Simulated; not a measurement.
Geometry relaxation of LiBi

- system: LiBi (4 atoms in the cell)
- method: DFT r2SCAN, scalar-relativistic, plane waves, PAW, no spin polarisation

The structure was made by swapping elements on the sites of another compound; it need not be a known phase. It belongs to a series of runs on one base structure; here: In -> Bi on all its sites, cell and atoms relaxed. Figures and captions count atoms from 1; the log counts them from 0 in places.

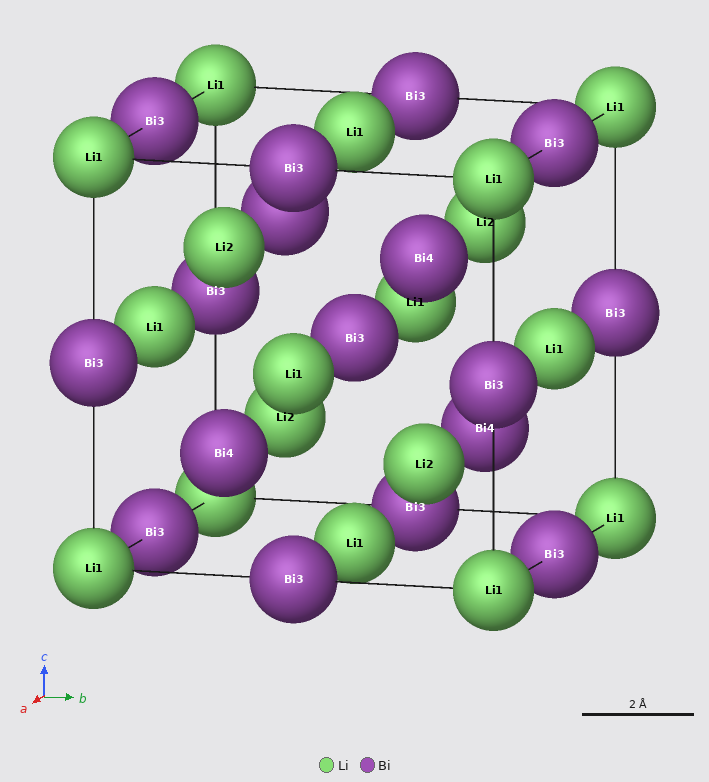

The structure as given in the input (spheres-only view of the cell 4 times as large as that of the calculation, set on its symmetry axes, seen slightly off an axis; atoms are numbered from 1 in the order of the input). An atom can appear more than once, as a periodic image.

Input file
```yaml
crystal:
  lattice:
    - [0.0, 3.7727475363, 3.7727475363]
    - [3.7727475363, 0.0, 3.7727475363]
    - [3.7727475363, 3.7727475363, 0.0]
  atoms:
    - { symbol: Li, position: [0.0, 0.0, 0.0] }
    - { symbol: Li, position: [0.25, 0.25, 0.25] }
    - { symbol: Bi, position: [0.5, 0.5, 0.5] }
    - { symbol: Bi, position: [0.75, 0.75, 0.75] }
basis:
  ecutwfc: 500
kpoints:
  mp_grid: { grid: [10, 10, 10] }
hamiltonian:
  xc: r2scan
scf:
  occupations: { method: gaussian, width: 0.1 }
output:
  forces: true
  stress: true
  eigenvalues: true
relax:
  adjacent_minimum: "off"
  f_tol: 0.01
  max_steps: 60
  cell: { stress_tol: 0.1 }
```

Command:
```bash
dft run input.yaml --threads 1 --pin off --max-ram 2560MiB --backend cpu --events-out ev --progress --plain --runs-dir out
```

Log
```
Engine: dft, aarch64-unknown-linux-gnu
Pseudopotentials: kind: paw
Pseudopotential: Li, paw, valence charge 3, recommended cutoff 500 eV (meta_gga), Li.paw
Pseudopotential: Bi, paw, valence charge 15, recommended cutoff 500 eV (meta_gga), Bi.paw
Functional definition: r2SCAN
  parameter k0 = 0.174
  parameter k1 = 0.065
  parameter a1 = 4.9479
  exchange = r2scan_x(k0 = k0, k1 = k1, a1 = a1)
  correlation = r2scan_c
Crystal: 4 atoms, lattice volume = 107.400 Å³
Basis set: ecut = 500 eV, 2733 PW (Γ), exchange–correlation on 160×160×160 points (64 copies of the dense FFT grid, shifted against one another)
Bands: 22, of which v1, the nominal top of the filled ones, is band 18 counted from 1 (17 counted from 0)
Symmetry: 48 space group operations
Space group: Fd-3m (ITA 227), of the structure as read, at distance tolerance 4.8e-5 Å
k-points: 47 of 1000
Non-local potential: Li, projectors of the file, l = 0: 3, l = 1: 2, l = 2: 1
Non-local potential: Bi, projectors of the file, l = 0: 2, l = 1: 2, l = 2: 2, l = 3: 2
PAW form: soft (Blöchl's): semilocal exchange-correlation on the pseudo side does not see the compensation charge
PAW frozen core: Bi, regenerated for the run's functional (the file was generated under x = pbe(κ = 0.804, μ = 0.2195149727645171), c = pbe(β = 0.06672455060314922))
PAW one-centre angular grid: Li, 302 points (default); XC on 327 of its mesh's 2665 points in the sphere
PAW one-centre angular grid: Bi, 590 points (default); XC on 160 Gauss nodes
Initial density: superposition of atomic densities (neutral atoms: chi_scale 0, normalization atom), corrected by the library's trained network
Initial wavefunctions: pseudopotential atomic-orbital guess
Functional: x = r2scan, c = r2scan; τ floored in thin density (d = 2e-4 eV/Å³)
SCF iter   1: F=—  HF=-25233.071354 eV  |F-HF|=—  |Δ(HF+E_count)|=         —  Δρ=3.52e-3  dr2=3.05e-2  dr2_τ=4.43e-4  ethr=1.77e-3  ⟨swp⟩=5.9  Hψ=5241  notcnv=0
preconditioner: auto → Kerker (q_TF=auto, 2.274 Å⁻¹)  [metal: Δε(μ)=0.023 eV  Ē_g=6.388 eV  σ=0.100 eV  W_gap=0.13  n_scr=14 (ndim 8)  ℏωp=11.3 eV  f_vac=0.000  D(μ)=1.78/eV (n_scr^D=14)]
SCF iter   2: F=—  HF=-25233.101528 eV  |F-HF|=—  |Δ(HF+E_count)|=   3.02e-2  Δρ=2.40e-3  dr2=2.09e-2  dr2_τ=1.00e-4  ethr=8.47e-5  ⟨swp⟩=2.0  Hψ=2444  notcnv=0
SCF iter   3: F=—  HF=-25233.100428 eV  |F-HF|=—  |Δ(HF+E_count)|=   1.10e-3  Δρ=8.74e-4  dr2=3.10e-3  dr2_τ=4.50e-5  ethr=5.81e-5  ⟨swp⟩=2.0  Hψ=1325  notcnv=0
SCF iter   4: F=—  HF=-25233.100557 eV  |F-HF|=—  |Δ(HF+E_count)|=   1.29e-4  Δρ=2.43e-4  dr2=1.60e-4  dr2_τ=9.99e-7  ethr=8.62e-6  ⟨swp⟩=2.0  Hψ=1240  notcnv=0
SCF iter   5: F=—  HF=-25233.100682 eV  |F-HF|=—  |Δ(HF+E_count)|=   1.25e-4  Δρ=7.80e-5  dr2=9.02e-6  dr2_τ=5.73e-8  ethr=4.43e-7  ⟨swp⟩=2.0  Hψ=1757  notcnv=0
SCF iter   6: F=—  HF=-25233.100707 eV  |F-HF|=—  |Δ(HF+E_count)|=   2.48e-5  Δρ=2.03e-5  dr2=4.18e-7  dr2_τ=1.09e-8  ethr=2.51e-8  ⟨swp⟩=2.0  Hψ=1899  notcnv=0
SCF iter   7: F=-25233.100708 eV  HF=-25233.100707 eV  |F-HF|=1.30e-8  |Δ(HF+E_count)|=   8.22e-7  Δρ=4.47e-6  dr2=4.47e-8  dr2_τ=6.43e-10  ethr=2.78e-10  ⟨swp⟩=7.6  Hψ=5242  notcnv=0
SCF 1 converged in 7 iterations: F = -25233.100708 eV  dr2 = 4.47e-8
  greatest PAW one-centre occupation: 0.999 electrons in one spin orbital (limit 2), on the Li atom at site 1 (counted from 0), in its partial waves of l = 0
relax step   1: F+E_penalty+E_count = -25233.10070750 eV  Δ(F+E_penalty+E_count) = +0.000e0 eV  max|allowed force component| = 1.851e-17 eV/Å  Δτ_max = 0.0000 Å  P = -0.136 GPa  Ω = 107.400 Å³  (7 SCF iters, dr2 threshold 1.00e-7 eV, accepted)
Crystal: 4 atoms, lattice volume = 106.798 Å³
Initial density: handed on by an earlier stage of this run
Initial wavefunctions: those handed on with the density
iter 1 solved again at ethr=9.63e-8 eV; its pass at ethr=3.10e-3 eV (dr2=3.47e-5 eV) is discarded
SCF iter   1: F=—  HF=-25233.100008 eV  |F-HF|=—  |Δ(HF+E_count)|=         —  Δρ=1.03e-4  dr2=4.10e-5  dr2_τ=3.79e-4  ethr=9.63e-8  ⟨swp⟩=3.0  Hψ=5744  notcnv=0
preconditioner: auto → Kerker (q_TF=auto, 2.276 Å⁻¹)  [metal: Δε(μ)=0.005 eV  Ē_g=6.446 eV  σ=0.100 eV  W_gap=0.03  n_scr=14 (ndim 8)  ℏωp=11.4 eV  f_vac=0.000  D(μ)=1.82/eV (n_scr^D=14)]
SCF iter   2: F=—  HF=-25233.100950 eV  |F-HF|=—  |Δ(HF+E_count)|=   9.42e-4  Δρ=7.16e-5  dr2=1.85e-5  dr2_τ=1.05e-7  ethr=9.63e-8  ⟨swp⟩=2.0  Hψ=1899  notcnv=0
SCF iter   3: F=—  HF=-25233.100944 eV  |F-HF|=—  |Δ(HF+E_count)|=   5.77e-6  Δρ=2.13e-5  dr2=1.17e-6  dr2_τ=7.43e-8  ethr=5.14e-8  ⟨swp⟩=2.0  Hψ=1246  notcnv=0
SCF iter   4: F=—  HF=-25233.100944 eV  |F-HF|=—  |Δ(HF+E_count)|=   4.38e-7  Δρ=1.57e-5  dr2=3.27e-7  dr2_τ=7.85e-9  ethr=3.26e-9  ⟨swp⟩=2.0  Hψ=1258  notcnv=0
SCF iter   5: F=—  HF=-25233.100945 eV  |F-HF|=—  |Δ(HF+E_count)|=   1.79e-7  Δρ=8.48e-6  dr2=8.37e-8  dr2_τ=1.32e-9  ethr=9.09e-10  ⟨swp⟩=2.0  Hψ=1182  notcnv=0
SCF iter   6: F=-25233.100945 eV  HF=-25233.100945 eV  |F-HF|=1.40e-8  |Δ(HF+E_count)|=   9.07e-8  Δρ=2.48e-6  dr2=8.41e-9  dr2_τ=8.04e-11  ethr=1.28e-10  ⟨swp⟩=5.6  Hψ=4084  notcnv=0
SCF 2 converged in 6 iterations: F = -25233.100945 eV  dr2 = 8.41e-9
relax step   2: F+E_penalty+E_count = -25233.10094475 eV  Δ(F+E_penalty+E_count) = -2.372e-4 eV  max|allowed force component| = 1.668e-16 eV/Å  Δτ_max = 0.0000 Å  P = +0.046 GPa  Ω = 106.798 Å³  energy of the carried Pulay correction = +6.744e-5 eV  (6 SCF iters, dr2 threshold 4.60e-8 eV, accepted)
Initial wavefunctions: pseudopotential atomic-orbital guess (no wavefunctions were taken with the density)
iter 1 solved again at ethr=2.97e-9 eV; its pass at ethr=3.10e-3 eV (dr2=1.07e-6 eV) is discarded
SCF iter   1: F=—  HF=-25233.100872 eV  |F-HF|=—  |Δ(HF+E_count)|=         —  Δρ=6.04e-6  dr2=1.21e-8  dr2_τ=3.40e-8  ethr=2.97e-9  ⟨swp⟩=4.5  Hψ=8947  notcnv=0
preconditioner: auto → Kerker (q_TF=auto, 2.276 Å⁻¹)  [metal: Δε(μ)=0.005 eV  Ē_g=6.443 eV  σ=0.100 eV  W_gap=0.03  n_scr=14 (ndim 8)  ℏωp=11.4 eV  f_vac=0.000  D(μ)=1.82/eV (n_scr^D=14)]
SCF iter   2: F=—  HF=-25233.100872 eV  |F-HF|=—  |Δ(HF+E_count)|=   3.10e-7  Δρ=3.37e-6  dr2=6.88e-9  dr2_τ=8.08e-10  ethr=3.37e-11  ⟨swp⟩=2.7  Hψ=1891  notcnv=0
SCF iter   3: F=—  HF=-25233.100872 eV  |F-HF|=—  |Δ(HF+E_count)|=   1.54e-8  Δρ=8.79e-7  dr2=2.05e-9  dr2_τ=1.30e-11  ethr=1.91e-11  ⟨swp⟩=2.0  Hψ=1357  notcnv=0
SCF iter   4: F=—  HF=-25233.100872 eV  |F-HF|=—  |Δ(HF+E_count)|=   2.52e-9  Δρ=3.46e-7  dr2=1.98e-10  dr2_τ=1.02e-11  ethr=5.68e-12  ⟨swp⟩=2.0  Hψ=1335  notcnv=0
SCF iter   5: F=-25233.100872 eV  HF=-25233.100872 eV  |F-HF|=1.46e-11  |Δ(HF+E_count)|=  9.09e-11  Δρ=7.29e-8  dr2=5.35e-12  dr2_τ=8.36e-14  ethr=1.00e-12  ⟨swp⟩=6.4  Hψ=4458  notcnv=0
SCF 3 converged in 5 iterations: F = -25233.100872 eV  dr2 = 5.35e-12
relax step   3: F+E_penalty+E_count = -25233.10087176 eV  Δ(F+E_penalty+E_count) = +7.299e-5 eV  max|allowed force component| = 2.411e-16 eV/Å  Δτ_max = 0.0000 Å  P = +0.045 GPa  Ω = 106.798 Å³  stress off target by 4.54e-2 GPa  SCF on the basis re-selected at this cell (its energy is not comparable with the rows above)  (5 SCF iters)
```

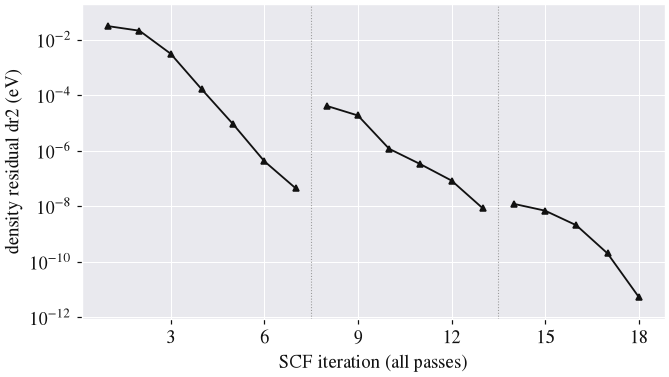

Convergence of the self-consistent field: density residual dr2 against the SCF iteration. The dotted lines part the SCF passes of the relaxation: geometry steps, rejected trials and re-solves on a re-selected basis. The passes take 7, 6 and 5 iterations.

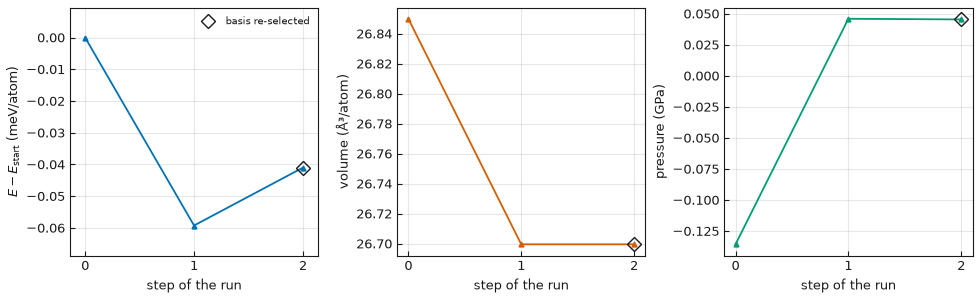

Progress of the relaxation, step by step (the first geometry is step 0 here and step 1 in the log). No atom moves by more than 0.005 Å relative to the cell. After 1 geometry step the energy has fallen by 0.1 meV per atom. All forces vanish by symmetry, so only the cell relaxes. Pressure: −0.14 GPa at the start and 0.05 GPa at the end. A last SCF at the same geometry on a re-selected plane-wave basis shifts the energy by +0.0 meV per atom.

```
basis re-selected at this cell: Δ(F+E_penalty+E_count) = +7.299e-5 eV, ΔP = -0.001 GPa vs the last step (what re-selecting the basis moved, of the pressure what is left beyond the Pulay correction that the steps carried, after the strain that the cell walked since its last selection, with what the two solves' SCF thresholds leave and, on support functions, any second-order correction that the steps lacked; it is no measure of the basis error at this ecutwfc). This SCF's stress stands 4.54e-2 GPa from its target on what of the cell is left free (relax.cell.stress_tol is 1.00e-1 GPa) and its largest allowed force component is 2.41e-16 eV/Å (relax.f_tol is 1.00e-2 eV/Å): within both
SCF converged after 5 iterations
Free energy (F): -25233.100872 eV
Harris-Foulkes:  -25233.100872 eV  (|F-HF|=1.46e-11)
Internal energy: -25233.091761 eV  (E = F + TS)
E sigma→0 (E₀):  -25233.096316 eV
Entropy (-TS):   -0.009111 eV (-2.278 meV/atom)
Fermi energy:    7.371085 eV
--- Per-component energies (eV) ---
  E_band       = -469.160327
  E_kinetic    = 645.011079
  E_local      = -3725.482734  (includes V_loc(G=0)·N_el)
  E_nonlocal   = 1054.272975
  E_hartree    = 1248.922661
  E_xc         = -301.462288
  E_vxc        = -342.400787  (∫ρ·V_xc dr)
  E_paw        = -21420.556840  (= ΣΔE_a)
  E_vpaw       = -622.674776  (= ΣTr[D̂ρ^β])
  E_aug_tail   = -0.000794  (compensation charges beyond the density's cutoff)
  E_vtau       = 24.269368  (kinetic-family band-sum trace: ∫τ·v_τ [+ j·A + Jᵃ·Aᵃ] dr)
  E_ewald      = -2735.546914
  E_core_change = 1.751094  (= ΣΔE_core)
  E_smearing   = -0.009111  (= −TS)
  E_closure    = 0.000000  (closes the sum)
  Σ components = -25233.100872   (vs F -25233.100872, Δ=0.00e0)
--- Forces (eV/Å), atoms counted from 1 ---
  atom   1  Li     0.00000000     0.00000000    -0.00000000
  atom   2  Li    -0.00000000    -0.00000000    -0.00000000
  atom   3  Bi     0.00000000     0.00000000     0.00000000
  atom   4  Bi    -0.00000000    -0.00000000    -0.00000000
  max |Σ_I F_I| component: 3.47e-17 eV/Å
--- Stress (GPa, compression-positive) ---
        0.045382      -0.000000      -0.000000
       -0.000000       0.045382      -0.000000
       -0.000000      -0.000000       0.045382
  P = ⅓ Tr σ = 0.0454 GPa (0.454 kbar)
--- Band table (eV; the first three rows and the last of 47) ---
  k-point 0: bands = ["-41.8355", "-41.8305", "-16.3322", "-16.3322", "-16.3322", "-16.2952", "-16.2952", "-16.1644", "-16.1644", "-16.1643", "-16.1643", "-16.1643", "-5.7474", "-1.4059", "5.3291", "5.3291", "5.3291", "6.6638", "6.6638", "6.6638", "8.3725", "10.6080"]
  k-point 1: bands = ["-41.8354", "-41.8306", "-16.3350", "-16.3350", "-16.3310", "-16.2914", "-16.2914", "-16.1732", "-16.1732", "-16.1657", "-16.1562", "-16.1562", "-5.6902", "-1.5348", "4.9965", "5.1707", "5.1707", "6.8557", "6.8557", "6.8870", "8.7914", "10.4096"]
  k-point 2: bands = ["-41.8352", "-41.8309", "-16.3403", "-16.3403", "-16.3277", "-16.2834", "-16.2834", "-16.1816", "-16.1816", "-16.1696", "-16.1497", "-16.1497", "-5.5254", "-1.8808", "4.4190", "4.8802", "4.8802", "7.1835", "7.1835", "7.4256", "9.4927", "10.2478"]
  k-point 46: bands = ["-41.8330", "-41.8330", "-16.3619", "-16.3619", "-16.2671", "-16.2671", "-16.2315", "-16.2315", "-16.2136", "-16.2136", "-16.1274", "-16.1274", "-3.9792", "-3.9792", "3.0475", "3.0475", "6.2545", "6.2545", "8.8747", "8.8747", "11.7458", "11.7458"]
--- Relaxed structure (2 steps of the walk, 2 accepted, 1 SCFs on fresh bases) ---
  F+E_penalty+E_count = -25233.10087176 eV   max|allowed force component| = 2.411e-16 eV/Å   (the final SCF, on the basis selected at the relaxed cell)
  cell:  # Å, volume = 106.7982 Å³
    - [-1.273843008223897e-35, 3.7656912746298814, 3.7656912746298814]
    - [3.7656912746298814, 1.9107645123358472e-35, 3.7656912746298814]
    - [3.7656912746298814, 3.7656912746298814, 1.9107645123358472e-35]
  atoms:
    - { symbol: Li, position: [-5.895832561055612e-35, -7.358158562670307e-35, 7.909854281461324e-36] }
    - { symbol: Li, position: [0.25, 0.25, 0.25] }
    - { symbol: Bi, position: [0.5, 0.5, 0.5] }
    - { symbol: Bi, position: [0.7500000000000001, 0.7500000000000001, 0.7500000000000001] }
```

Trajectory as extended XYZ (Å, eV, eV/Å), 3 frames, from step=1 to step=3
```
4
Lattice="0.0000 3.7727 3.7727 3.7727 0.0000 3.7727 3.7727 3.7727 0.0000" Properties=species:S:1:pos:R:3:forces:R:3 step=1 energy=-25233.10071 pressure_GPa=-0.14
Li    0.0000    0.0000    0.0000    0.0000   0.0000   0.0000
Li    1.8864    1.8864    1.8864    0.0000   0.0000   0.0000
Bi    3.7727    3.7727    3.7727    0.0000   0.0000   0.0000
Bi    5.6591    5.6591    5.6591    0.0000   0.0000   0.0000
4
Lattice="0.0000 3.7657 3.7657 3.7657 0.0000 3.7657 3.7657 3.7657 0.0000" Properties=species:S:1:pos:R:3:forces:R:3 step=2 energy=-25233.10094 pressure_GPa=0.05
Li    0.0000    0.0000    0.0000    0.0000   0.0000   0.0000
Li    1.8828    1.8828    1.8828    0.0000   0.0000   0.0000
Bi    3.7657    3.7657    3.7657    0.0000   0.0000   0.0000
Bi    5.6485    5.6485    5.6485    0.0000   0.0000   0.0000
4
Lattice="0.0000 3.7657 3.7657 3.7657 0.0000 3.7657 3.7657 3.7657 0.0000" Properties=species:S:1:pos:R:3:forces:R:3 step=3 energy=-25233.10087 pressure_GPa=0.05
Li    0.0000    0.0000    0.0000    0.0000   0.0000   0.0000
Li    1.8828    1.8828    1.8828    0.0000   0.0000   0.0000
Bi    3.7657    3.7657    3.7657    0.0000   0.0000   0.0000
Bi    5.6485    5.6485    5.6485    0.0000   0.0000   0.0000
```

Key numbers

- outcome: converged
- space group (tolerance 0.01 Å): Fd-3m (227)
- electrons treated: 36
- free energy: −25233.1009 eV
- Fermi energy: 7.371 eV
- gap on the k-point mesh: none (metallic)
- pressure: 0.05 GPa
- final volume: 106.80 Å³
- largest force (length of the vector) at the end: under 0.001 eV/Å
- final cell: a = 5.325 Å, b = 5.325 Å, c = 5.325 Å, α = 60.00°, β = 60.00°, γ = 60.00°
- hardware: 1 thread of Arm Neoverse V1, 24 GiB of memory available, shared host
- wall time: 50 s
- peak memory: 0.71 GiB

Spin–orbit coupling is left out, which matters for Bi.
